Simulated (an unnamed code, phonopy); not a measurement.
# GaP: energy less the reference against volume, fitted and tested on a withheld row

System: GaP, 1 Ga and 1 P in the cell, space group F-43m. From the study “GaP (F-43m): a volume series of phonon spectra”.

Method: DFT LDA, scalar-relativistic, plane waves, PAW (unnamed code). Settings shared by all rows: cutoff 420 eV. The log warns that the k-mesh is coarse for the response calculation and asks for a check on a denser one.

Computed values, one withheld:

```
volume (Å³/atom)  energy less the reference (meV/atom)
              19                                  5.22
          19.294                                  1.26
          19.588                                  0.00
          19.882                                  1.21
          20.176                                  4.71
          20.567                                     ?
```

Q: Fit the rows given and predict the energy less the reference at volume = 20.567 Å³/atom.

**Law.** Energy against volume follows the Birch–Murnaghan form, which is a polynomial in the Eulerian strain: second order (which fixes B′ at 4), a parabola in t = (V/19.882)^(−2/3) − 1. In symbols, E = c0 + c1 t + c2 t², with energy less the reference in meV/atom.

**Fit.** Least squares on 5 rows gives c0 = 1.2045, c1 = -242.132 and c2 = 12136.5.

```
volume (Å³/atom)           t  computed     fit  computed − fit
              19    0.030713      5.22   5.216           0.004
          19.294    0.020215      1.26   1.269          -0.009
          19.588   0.0099813      0.00  -0.003           0.003
          19.882           0      1.21   1.204           0.006
          20.176  -0.0097383      4.71   4.713          -0.003
```

The slope vanishes at t = 0.009975, so the minimum lies at V = 19.882 × (1 + t)^(−3/2) = 19.59 Å³/atom. There B = V d²E/dV² = (4/9)(1 + t)² (d²E/dt²) / V = 90 GPa.

**Prediction.** At volume = 20.567 Å³/atom, t = -0.022329, so the law predicts 12.662 meV/atom. The computed value is 12.62 meV/atom, 0.042 below the prediction. The row lies beyond the fitted rows, so this is an extrapolation. The miss is 7.5 times the rms residual of the fit, 0.006.

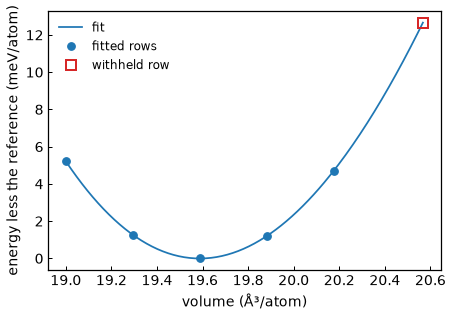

The rows, the fitted law and the withheld row.

Wall times in the study that this comes from, which may hold more runs than are used here (unnamed code, LDA, GaP, 2 atoms, cutoff 420 eV), all on 4 threads of Intel Xeon Platinum 8488C (Sapphire Rapids), shared host:

| run | k-mesh | q-mesh | runs | wall time |
| --- | --- | --- | --- | --- |
| SCF | 6×6×6 | – | 1 | 0.35 s |
| cell relaxation | 8×8×8 | – | 2 | 0.99 to 3.4 s each |
| DFPT phonons | 8×8×8 | 4×4×4 | 6 | 44 to 48 s each |
| SCF | 8×8×8 | – | 5 | 0.44 to 0.47 s each |

[Logs are printed without paths, hosts, clocks, repeated set-up lines and the standing remarks that a program may print on its own settings, such as how far it seeks lower states.]

[Hosts, paths, dates, database ids (printed as entryN), source tags and the programs' standing remarks are cut or masked in the printed files.]

[A step with changed settings may run another functional than the one named; its input shows which.]
